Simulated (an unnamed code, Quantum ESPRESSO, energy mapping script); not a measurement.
# Spin model of CrBr2 from collinear orders

Aim: the exchange couplings of CrBr2 from the energies of a few collinear orders, and the ordering temperature that they give.

Main program and level: Quantum ESPRESSO 7.5; PBE; plane waves, collinear spin, no spin–orbit coupling.

## (1) The starting structure

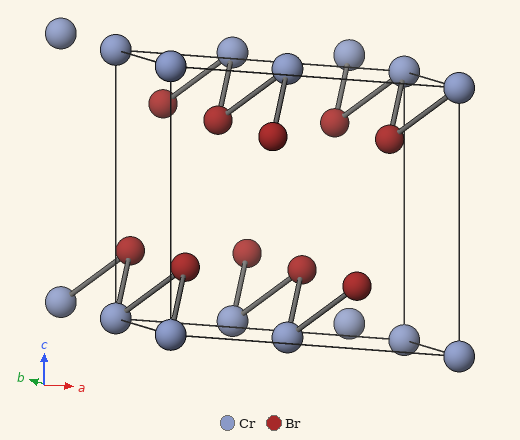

Start, viewed slightly off an axis; chromium light blue, bromine red. 1×2×1 cells are drawn. This picture shows the conventional cell, with its axes. Bonds to atoms that aren't drawn are left out. Some periodic images of atoms are drawn too.

Structure file:

```cif
data_structure
_symmetry_space_group_name_H-M 'C2/m'
_symmetry_Int_Tables_number 12
_cell_length_a 7.4893
_cell_length_b 3.6621
_cell_length_c 6.5067
_cell_angle_alpha 90.000
_cell_angle_beta 96.414
_cell_angle_gamma 90.000
_cell_volume 177.34
loop_
_atom_site_label
_atom_site_type_symbol
_atom_site_symmetry_multiplicity
_atom_site_Wyckoff_symbol
_atom_site_fract_x
_atom_site_fract_y
_atom_site_fract_z
_atom_site_occupancy
Cr1 Cr 2 a 0.00000 0.00000 0.00000 1
Br1 Br 4 i 0.64577 0.00000 0.23323 1
```

The cell comes from a database of computed structures, and need not be the one that the compound takes in experiment.

A plain semilocal functional is the cheapest rung. It tends to spread open shells too far. These runs use Quantum ESPRESSO.

## (2) Run 1 (parallel; cell A, 6 atoms)

Each cell gets its own parallel run on the same mesh, so that most of the mesh error cancels in the differences.

The potential files are GBRV's for PBE; pw.x takes the functional from them.

pw.in reads:

```
&control
  calculation = 'scf'
  prefix = 'pw'
  outdir = './tmp/'
  pseudo_dir = './pseudo/'
  verbosity = 'low'
/
&system
  ibrav = 0
  nat = 6
  ntyp = 2
  ecutwfc = 45
  ecutrho = 360
  nbnd = 44
  occupations = 'smearing'
  smearing = 'fd'
  degauss = 0.00367493
  nspin = 2
  starting_magnetization(1) = 0.2143
/
&electrons
  conv_thr = 1.5e-08
  electron_maxstep = 120
  mixing_beta = 0.3
  mixing_mode = 'plain'
/
ATOMIC_SPECIES
  Cr 51.9961 Cr.upf
  Br 79.9040 Br.upf
CELL_PARAMETERS angstrom
  3.74466900 -1.83105500 0.00000000
  0.72684700 0.00000000 -6.46594600
  3.74466900 5.49316500 0.00000000
ATOMIC_POSITIONS crystal
  Cr 0.00000000 0.00000000 0.00000000
  Cr 0.50000000 0.00000000 0.50000000
  Br 0.96866100 0.76677200 0.32288700
  Br 0.46866100 0.76677200 0.82288700
  Br 0.53133900 0.23322800 0.17711300
  Br 0.03133900 0.23322800 0.67711300
K_POINTS automatic
  6 4 4 0 0 0
```

Run with:

```sh
OMP_NUM_THREADS=1 mpirun -n 4 pw.x -nk 4 -in pw.in > pw.out
```

Output:

```text
Program PWSCF v.7.5 starts
[...]
unit-cell volume          =    1196.7502 (a.u.)^3
     number of atoms/cell      =            6
[...]
number of electrons       =        56.00
     number of Kohn-Sham states=           44
     kinetic-energy cutoff     =      45.0000  Ry
     charge density cutoff     =     360.0000  Ry
     scf convergence threshold =      1.5E-08
[...]
Exchange-correlation=  SLA  PW   PBX  PBC
[...]
atomic species   magnetization
[...]
2 Sym. Ops., with inversion, found
[...]
number of k points=    52  Fermi-Dirac smearing, width (Ry)=  0.0037
[...]
iteration #  1     ecut=    45.00 Ry     beta= 0.30
[...]
total energy              =    -538.59074376 Ry
     estimated scf accuracy    <       0.35505037 Ry
     total magnetization       =     8.00 Bohr mag/cell
     absolute magnetization    =     8.15 Bohr mag/cell
     iteration #  2     ecut=    45.00 Ry     beta= 0.30
[...]
total energy              =    -538.63659548 Ry
     estimated scf accuracy    <       0.06756391 Ry
     total magnetization       =     8.00 Bohr mag/cell
     absolute magnetization    =     8.23 Bohr mag/cell
     iteration #  3     ecut=    45.00 Ry     beta= 0.30
[...]
total energy              =    -538.66044671 Ry
     estimated scf accuracy    <       0.01673570 Ry
     total magnetization       =     8.00 Bohr mag/cell
     absolute magnetization    =     8.30 Bohr mag/cell
     iteration #  4     ecut=    45.00 Ry     beta= 0.30
[...]
total energy              =    -538.66294647 Ry
     estimated scf accuracy    <       0.00106444 Ry
     total magnetization       =     8.00 Bohr mag/cell
     absolute magnetization    =     8.36 Bohr mag/cell
     iteration #  5     ecut=    45.00 Ry     beta= 0.30
[...]
total energy              =    -538.66324926 Ry
     estimated scf accuracy    <       0.00022151 Ry
     total magnetization       =     8.00 Bohr mag/cell
     absolute magnetization    =     8.39 Bohr mag/cell
     iteration #  6     ecut=    45.00 Ry     beta= 0.30
[...]
total energy              =    -538.66330191 Ry
     estimated scf accuracy    <       0.00010444 Ry
     total magnetization       =     8.00 Bohr mag/cell
     absolute magnetization    =     8.39 Bohr mag/cell
     iteration #  7     ecut=    45.00 Ry     beta= 0.30
[...]
total energy              =    -538.66332460 Ry
     estimated scf accuracy    <       0.00000809 Ry
     total magnetization       =     8.00 Bohr mag/cell
     absolute magnetization    =     8.40 Bohr mag/cell
     iteration #  8     ecut=    45.00 Ry     beta= 0.30
[...]
total energy              =    -538.66332878 Ry
     estimated scf accuracy    <       0.00000474 Ry
     total magnetization       =     8.00 Bohr mag/cell
     absolute magnetization    =     8.40 Bohr mag/cell
     iteration #  9     ecut=    45.00 Ry     beta= 0.30
[...]
total energy              =    -538.66333070 Ry
     estimated scf accuracy    <       0.00000017 Ry
     total magnetization       =     8.00 Bohr mag/cell
     absolute magnetization    =     8.40 Bohr mag/cell
     iteration # 10     ecut=    45.00 Ry     beta= 0.30
[...]
total energy              =    -538.66333108 Ry
     estimated scf accuracy    <       0.00000012 Ry
     total magnetization       =     8.00 Bohr mag/cell
     absolute magnetization    =     8.40 Bohr mag/cell
     iteration # 11     ecut=    45.00 Ry     beta= 0.30
[...]
Magnetic moment per site  (integrated on atomic sphere of radius R)
     atom   1 (R=0.252)  charge= 12.1032  magn=  3.5143
     atom   2 (R=0.252)  charge= 12.1034  magn=  3.5144
     atom   3 (R=0.252)  charge=  4.8464  magn= -0.0184
     atom   4 (R=0.252)  charge=  4.8464  magn= -0.0184
     atom   5 (R=0.252)  charge=  4.8464  magn= -0.0184
     atom   6 (R=0.252)  charge=  4.8464  magn= -0.0184
     End of self-consistent calculation
     Number of k-points >= 100: set verbosity='high' to print the bands.
     the Fermi energy is     4.9232 ev
!    total energy              =    -538.66333141 Ry
     estimated scf accuracy    <       0.00000001 Ry
     smearing contrib. (-TS)   =      -0.00003794 Ry
     internal energy E=F+TS    =    -538.66329347 Ry
     The total energy is F=E-TS. E is the sum of the following terms:
     one-electron contribution =    -348.01594408 Ry
     hartree contribution      =     188.99342380 Ry
     xc contribution           =    -149.83457359 Ry
     ewald contribution        =    -229.80619960 Ry
     total magnetization       =     8.00 Bohr mag/cell
     absolute magnetization    =     8.40 Bohr mag/cell
     convergence has been achieved in  11 iterations
=------------------------------------------------------------------------------=
   JOB DONE.
=------------------------------------------------------------------------------=
```

Run time: 2.5 min. Hardware: 4 MPI ranks of Arm Neoverse V2, shared host; peak memory 1.3 GiB; 10 min of CPU time.

Spin moment in the sphere by atom:

```
atom  spin moment in the sphere (μB)
 Cr1                            3.51
 Cr2                            3.51
 Br3                           -0.02
 Br4                           -0.02
 Br5                           -0.02
 Br6                           -0.02
```

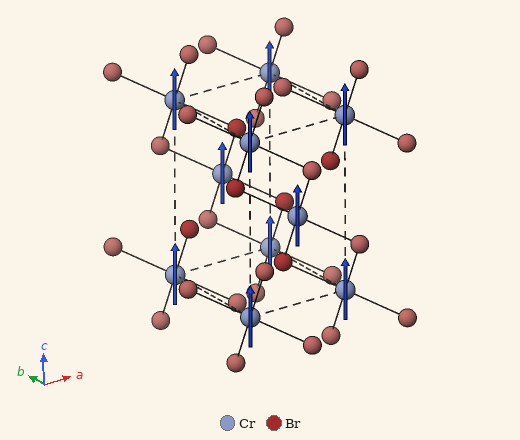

Spin moment in the sphere as arrows, the longest 3.51 μB. Up and down stand for the sign. Arrows give size and sign along the axis of quantisation, drawn up and down the page. Some periodic images of atoms are drawn too.

The run ends ferromagnetic.

## (3) Run 2 (compensated +−; cell A, 6 atoms)

This order reverses 2 of the 2 neighbours at 3.66 Å, 2 of the 4 neighbours at 4.17 Å and 0 of the 2 neighbours at 6.51 Å, counted for an average magnetic atom.

Edit pw.in of step 2 so:

```diff
@@ -10,6 +10,6 @@
   nat = 6
-  ntyp = 2
+  ntyp = 3
   ecutwfc = 45
   ecutrho = 360
-  nbnd = 44
+  nbnd = 40
   occupations = 'smearing'
@@ -19,2 +19,3 @@
   starting_magnetization(1) = 0.2143
+  starting_magnetization(2) = -0.2143
 /
@@ -27,3 +28,4 @@
 ATOMIC_SPECIES
-  Cr 51.9961 Cr.upf
+  Cr1 51.9961 Cr.upf
+  Cr2 51.9961 Cr.upf
   Br 79.9040 Br.upf
@@ -34,4 +36,4 @@
 ATOMIC_POSITIONS crystal
-  Cr 0.00000000 0.00000000 0.00000000
-  Cr 0.50000000 0.00000000 0.50000000
+  Cr1 0.00000000 0.00000000 0.00000000
+  Cr2 0.50000000 0.00000000 0.50000000
   Br 0.96866100 0.76677200 0.32288700
```

Output:

```text
[banner, memory and clock lines left out]
Program PWSCF v.7.5 starts
[...]
unit-cell volume          =    1196.7502 (a.u.)^3
     number of atoms/cell      =            6
[...]
number of electrons       =        56.00
     number of Kohn-Sham states=           40
     kinetic-energy cutoff     =      45.0000  Ry
     charge density cutoff     =     360.0000  Ry
     scf convergence threshold =      1.5E-08
[...]
Exchange-correlation=  SLA  PW   PBX  PBC
[...]
atomic species   magnetization
[...]
2 Sym. Ops., with inversion, found
[...]
number of k points=    52  Fermi-Dirac smearing, width (Ry)=  0.0037
[...]
iteration #  1     ecut=    45.00 Ry     beta= 0.30
[...]
total energy              =    -538.59872977 Ry
     estimated scf accuracy    <       0.34729971 Ry
     total magnetization       =     0.00 Bohr mag/cell
     absolute magnetization    =     7.82 Bohr mag/cell
     iteration #  2     ecut=    45.00 Ry     beta= 0.30
[...]
total energy              =    -538.63862086 Ry
     estimated scf accuracy    <       0.06868289 Ry
     total magnetization       =    -0.00 Bohr mag/cell
     absolute magnetization    =     8.01 Bohr mag/cell
     iteration #  3     ecut=    45.00 Ry     beta= 0.30
[...]
total energy              =    -538.66341047 Ry
     estimated scf accuracy    <       0.01691193 Ry
     total magnetization       =     0.00 Bohr mag/cell
     absolute magnetization    =     8.15 Bohr mag/cell
[...]
total energy              =    -538.66685521 Ry
[...]
iteration # 11     ecut=    45.00 Ry     beta= 0.30
[...]
total energy              =    -538.66685541 Ry
     estimated scf accuracy    <       0.00000002 Ry
     total magnetization       =    -0.00 Bohr mag/cell
     absolute magnetization    =     8.28 Bohr mag/cell
     iteration # 12     ecut=    45.00 Ry     beta= 0.30
[...]
Magnetic moment per site  (integrated on atomic sphere of radius R)
     atom   1 (R=0.252)  charge= 12.1012  magn=  3.4811
     atom   2 (R=0.252)  charge= 12.1014  magn= -3.4812
     atom   3 (R=0.252)  charge=  4.8454  magn= -0.0149
     atom   4 (R=0.252)  charge=  4.8455  magn=  0.0149
     atom   5 (R=0.252)  charge=  4.8455  magn=  0.0149
     atom   6 (R=0.252)  charge=  4.8454  magn= -0.0149
     End of self-consistent calculation
     Number of k-points >= 100: set verbosity='high' to print the bands.
     the Fermi energy is     4.8682 ev
!    total energy              =    -538.66685557 Ry
     estimated scf accuracy    <          1.7E-09 Ry
     smearing contrib. (-TS)   =      -0.00001128 Ry
     internal energy E=F+TS    =    -538.66684429 Ry
     The total energy is F=E-TS. E is the sum of the following terms:
     one-electron contribution =    -347.98608478 Ry
     hartree contribution      =     188.94168276 Ry
     xc contribution           =    -149.81624267 Ry
     ewald contribution        =    -229.80619960 Ry
     total magnetization       =    -0.00 Bohr mag/cell
     absolute magnetization    =     8.28 Bohr mag/cell
     convergence has been achieved in  12 iterations
```

It took 2.4 min on 4 MPI ranks; peak memory 1.3 GiB.

Spin moment in the sphere by atom:

```
atom  spin moment in the sphere (μB)
 Cr1                            3.48
 Cr2                           -3.48
 Br3                           -0.01
 Br4                            0.01
 Br5                            0.01
 Br6                           -0.01
```

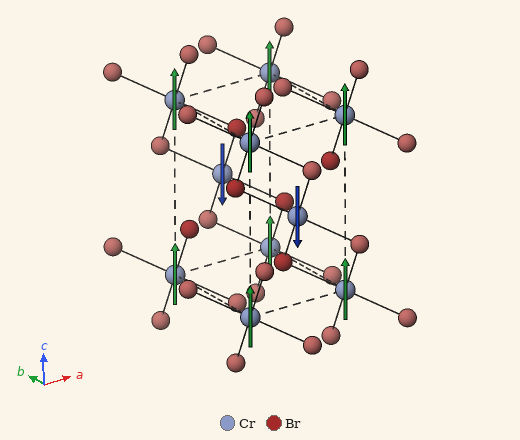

Spin moment in the sphere as arrows, the longest 3.48 μB. Up and down stand for the sign. Arrows give size and sign along the axis of quantisation, drawn up and down the page. The two directions have two colours. Some periodic images of atoms are drawn too.

The run ends antiferromagnetic, 24.07 meV a magnetic atom below the parallel order of its cell.

## (4) Order 3: parallel, cell B of 6 atoms

The parallel order again, as the reference for this cell.

This run holds the same structure in another cell (a 4.168 → 3.662 Å, b 6.507 → 7.367 Å, c 6.648 → 7.489 Å, α 86.4 → 114.2°, β 81.8 → 90.0°, γ 84.2 → 104.4°).

pw.in reads:

```
&control
  calculation = 'scf'
  prefix = 'pw'
  outdir = './tmp/'
  pseudo_dir = './pseudo/'
  verbosity = 'low'
/
&system
  ibrav = 0
  nat = 6
  ntyp = 2
  ecutwfc = 45
  ecutrho = 360
  nbnd = 44
  occupations = 'smearing'
  smearing = 'fd'
  degauss = 0.00367493
  nspin = 2
  starting_magnetization(1) = 0.2143
/
&electrons
  conv_thr = 1.5e-08
  electron_maxstep = 120
  mixing_beta = 0.3
  mixing_mode = 'plain'
/
ATOMIC_SPECIES
  Cr 51.9961 Cr.upf
  Br 79.9040 Br.upf
CELL_PARAMETERS angstrom
  0.00000000 -3.66211000 0.00000000
  -3.01782200 1.83105500 -6.46594600
  7.48933800 0.00000000 0.00000000
ATOMIC_POSITIONS crystal
  Cr 0.00000000 0.00000000 0.00000000
  Cr 0.50000000 0.00000000 0.50000000
  Br 0.88338600 0.76677200 0.52916000
  Br 0.38338600 0.76677200 0.02916000
  Br 0.61661400 0.23322800 0.97084000
  Br 0.11661400 0.23322800 0.47084000
K_POINTS automatic
  7 7 4 0 0 0
```

Output:

```text
[banner, memory and clock lines left out]
Program PWSCF v.7.5 starts
[...]
unit-cell volume          =    1196.7502 (a.u.)^3
     number of atoms/cell      =            6
[...]
number of electrons       =        56.00
     number of Kohn-Sham states=           44
     kinetic-energy cutoff     =      45.0000  Ry
     charge density cutoff     =     360.0000  Ry
[...]
internal energy E=F+TS    =    -538.66328290 Ry
     The total energy is F=E-TS. E is the sum of the following terms:
     one-electron contribution =    -348.01574697 Ry
     hartree contribution      =     188.99325496 Ry
     xc contribution           =    -149.83459130 Ry
     ewald contribution        =    -229.80619960 Ry
     total magnetization       =     8.00 Bohr mag/cell
     absolute magnetization    =     8.40 Bohr mag/cell
     convergence has been achieved in  11 iterations
[key lines of the parts left out:]
!    total energy              =    -538.66331891 Ry
the Fermi energy is     4.9246 ev
```

Elapsed: 2.6 min, on 4 MPI ranks; peak memory 1.5 GiB; 10 min of CPU time.

The run ends ferromagnetic. For each magnetic atom its energy differs from the parallel run of the first cell by 0.08 meV, an error that one common reference would have brought in.

## (5) Run 4 (compensated +−; cell B, 6 atoms)

This order reverses 0 of the 2 neighbours at 3.66 Å, 4 of the 4 neighbours at 4.17 Å and 2 of the 2 neighbours at 6.51 Å, counted for an average magnetic atom.

Edit pw.in of step 4 so:

```diff
@@ -10,6 +10,6 @@
   nat = 6
-  ntyp = 2
+  ntyp = 3
   ecutwfc = 45
   ecutrho = 360
-  nbnd = 44
+  nbnd = 40
   occupations = 'smearing'
@@ -19,2 +19,3 @@
   starting_magnetization(1) = 0.2143
+  starting_magnetization(2) = -0.2143
 /
@@ -27,3 +28,4 @@
 ATOMIC_SPECIES
-  Cr 51.9961 Cr.upf
+  Cr1 51.9961 Cr.upf
+  Cr2 51.9961 Cr.upf
   Br 79.9040 Br.upf
@@ -34,4 +36,4 @@
 ATOMIC_POSITIONS crystal
-  Cr 0.00000000 0.00000000 0.00000000
-  Cr 0.50000000 0.00000000 0.50000000
+  Cr1 0.00000000 0.00000000 0.00000000
+  Cr2 0.50000000 0.00000000 0.50000000
   Br 0.88338600 0.76677200 0.52916000
```

Output:

```text
[banner, memory and clock lines left out]
Program PWSCF v.7.5 starts
[...]
unit-cell volume          =    1196.7502 (a.u.)^3
     number of atoms/cell      =            6
[...]
number of electrons       =        56.00
     number of Kohn-Sham states=           40
     kinetic-energy cutoff     =      45.0000  Ry
     charge density cutoff     =     360.0000  Ry
[...]
internal energy E=F+TS    =    -538.66600175 Ry
     The total energy is F=E-TS. E is the sum of the following terms:
     one-electron contribution =    -347.99082315 Ry
     hartree contribution      =     188.95122969 Ry
     xc contribution           =    -149.82020869 Ry
     ewald contribution        =    -229.80619960 Ry
     total magnetization       =    -0.00 Bohr mag/cell
     absolute magnetization    =     8.32 Bohr mag/cell
     convergence has been achieved in  11 iterations
[key lines of the parts left out:]
!    total energy              =    -538.66600937 Ry
the Fermi energy is     4.8249 ev
```

Run time: 2.3 min. Hardware: 4 MPI ranks; peak memory 1.4 GiB; 9.3 min of CPU time.

The run ends antiferromagnetic, 18.40 meV a magnetic atom below the parallel order of its cell.

## (6) Run 5 (parallel; cell C, 6 atoms)

The parallel order again, as the reference for this cell.

This run holds the same structure in another cell (b 7.367 → 4.168 Å, c 7.489 → 13.013 Å, α 114.2 → 95.8°, γ 104.4 → 116.1°).

pw.in reads:

```
&control
  calculation = 'scf'
  prefix = 'pw'
  outdir = './tmp/'
  pseudo_dir = './pseudo/'
  verbosity = 'low'
/
&system
  ibrav = 0
  nat = 6
  ntyp = 2
  ecutwfc = 45
  ecutrho = 360
  nbnd = 44
  occupations = 'smearing'
  smearing = 'fd'
  degauss = 0.00367493
  nspin = 2
  starting_magnetization(1) = 0.2143
/
&electrons
  conv_thr = 1.5e-08
  electron_maxstep = 120
  mixing_beta = 0.3
  mixing_mode = 'plain'
/
ATOMIC_SPECIES
  Cr 51.9961 Cr.upf
  Br 79.9040 Br.upf
CELL_PARAMETERS angstrom
  0.00000000 -3.66211000 0.00000000
  -3.74466900 1.83105500 0.00000000
  1.45369400 0.00000000 -12.93189200
ATOMIC_POSITIONS crystal
  Cr 0.00000000 0.00000000 0.50000000
  Cr 0.00000000 0.00000000 0.00000000
  Br 0.35422600 0.70845200 0.38338600
  Br 0.35422600 0.70845200 0.88338600
  Br 0.64577400 0.29154800 0.11661400
  Br 0.64577400 0.29154800 0.61661400
K_POINTS automatic
  7 7 2 0 0 0
```

Output:

```text
[banner, memory and clock lines left out]
Program PWSCF v.7.5 starts
[...]
unit-cell volume          =    1196.7502 (a.u.)^3
     number of atoms/cell      =            6
[...]
number of electrons       =        56.00
     number of Kohn-Sham states=           44
     kinetic-energy cutoff     =      45.0000  Ry
     charge density cutoff     =     360.0000  Ry
[...]
internal energy E=F+TS    =    -538.66328501 Ry
     The total energy is F=E-TS. E is the sum of the following terms:
     one-electron contribution =    -348.01503226 Ry
     hartree contribution      =     188.99239551 Ry
     xc contribution           =    -149.83444866 Ry
     ewald contribution        =    -229.80619960 Ry
     total magnetization       =     8.00 Bohr mag/cell
     absolute magnetization    =     8.40 Bohr mag/cell
     convergence has been achieved in  12 iterations
[key lines of the parts left out:]
!    total energy              =    -538.66332121 Ry
the Fermi energy is     4.9243 ev
```

Wall time 1.7 min (4 MPI ranks); peak memory 1.1 GiB.

The run ends ferromagnetic. For each magnetic atom its energy differs from the parallel run of the first cell by 0.06 meV, an error that one common reference would have brought in.

## (7) Order 6: compensated +−, cell C of 6 atoms

This order reverses 0 of the 2 neighbours at 3.66 Å, 0 of the 4 neighbours at 4.17 Å and 2 of the 2 neighbours at 6.51 Å, counted for an average magnetic atom.

Edit pw.in of step 6 so:

```diff
@@ -10,6 +10,6 @@
   nat = 6
-  ntyp = 2
+  ntyp = 3
   ecutwfc = 45
   ecutrho = 360
-  nbnd = 44
+  nbnd = 40
   occupations = 'smearing'
@@ -19,2 +19,3 @@
   starting_magnetization(1) = 0.2143
+  starting_magnetization(2) = -0.2143
 /
@@ -27,3 +28,4 @@
 ATOMIC_SPECIES
-  Cr 51.9961 Cr.upf
+  Cr1 51.9961 Cr.upf
+  Cr2 51.9961 Cr.upf
   Br 79.9040 Br.upf
@@ -34,4 +36,4 @@
 ATOMIC_POSITIONS crystal
-  Cr 0.00000000 0.00000000 0.50000000
-  Cr 0.00000000 0.00000000 0.00000000
+  Cr1 0.00000000 0.00000000 0.50000000
+  Cr2 0.00000000 0.00000000 0.00000000
   Br 0.35422600 0.70845200 0.38338600
```

Output:

```text
[banner, memory and clock lines left out]
Program PWSCF v.7.5 starts
[...]
unit-cell volume          =    1196.7502 (a.u.)^3
     number of atoms/cell      =            6
[...]
number of electrons       =        56.00
     number of Kohn-Sham states=           40
     kinetic-energy cutoff     =      45.0000  Ry
     charge density cutoff     =     360.0000  Ry
[...]
internal energy E=F+TS    =    -538.66323876 Ry
     The total energy is F=E-TS. E is the sum of the following terms:
     one-electron contribution =    -348.01569989 Ry
     hartree contribution      =     188.99322025 Ry
     xc contribution           =    -149.83455952 Ry
     ewald contribution        =    -229.80619960 Ry
     total magnetization       =     0.00 Bohr mag/cell
     absolute magnetization    =     8.40 Bohr mag/cell
     convergence has been achieved in  11 iterations
[key lines of the parts left out:]
!    total energy              =    -538.66325783 Ry
the Fermi energy is     4.9574 ev
```

The job ended after 87 s (4 MPI ranks; peak memory 1.2 GiB).

The run ends antiferromagnetic, 0.37 meV a magnetic atom above the parallel order of its cell.

[end of part 1 of 2]

[Logs and program files are shortened in this print: banners, set-up blocks, solver, clock and traceback lines can be left out without a mark of their own.]

[Logs are printed without paths, hosts, clocks, repeated set-up lines and the standing remarks that a program may print on its own settings, such as how far it seeks lower states.]

[Hosts, paths, dates, database ids (printed as entryN), source tags and the programs' standing remarks are cut or masked in the printed files.]

[Where a cell is said to come from a database of computed structures, the database is the Materials Project.]
